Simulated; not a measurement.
# Which phonons couple to the electrons of Ca

Calcium (Ca), cubic, space group Fm3̄m (No. 225), with a = 5.486 Å. Computed with PBE: phonons by linear response on 4 × 4 × 4 wavevectors.

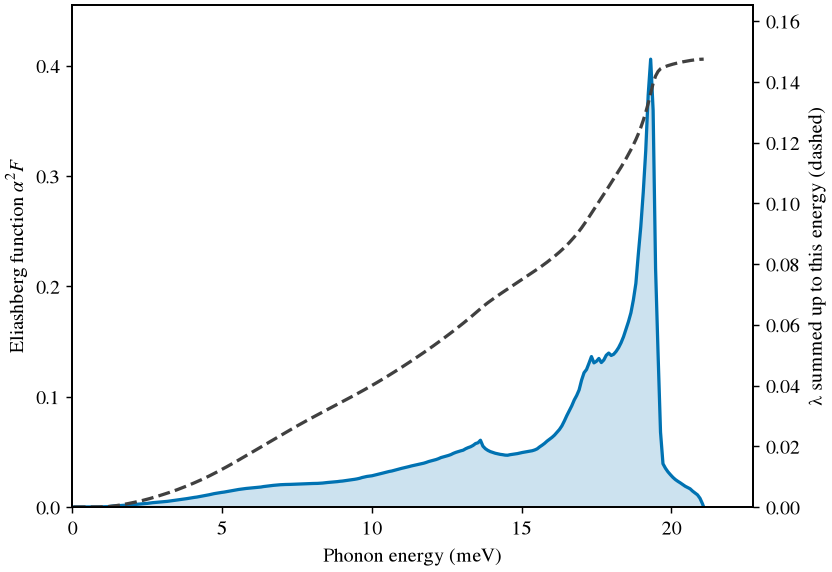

α²F counts the phonons at each energy, weighted by how strongly they scatter electrons at the Fermi level; λ is twice the integral of α²F(ω)/ω. The dashed line ends at λ = 0.15. Half of it comes from phonons under 14.8 meV, although α²F peaks at 19.3 meV: each phonon counts with one over its energy. The logarithmic mean of the phonon energies, weighted by the coupling, is 12.0 meV.

Measured cost: 6.8 min on 4 threads of Arm Neoverse V1, shared host (DFPT phonons and electron-phonon coupling, PBE, Ca, 1 atom, k-mesh 12×12×12, cutoff 761.9 eV, q-mesh 4×4×4).
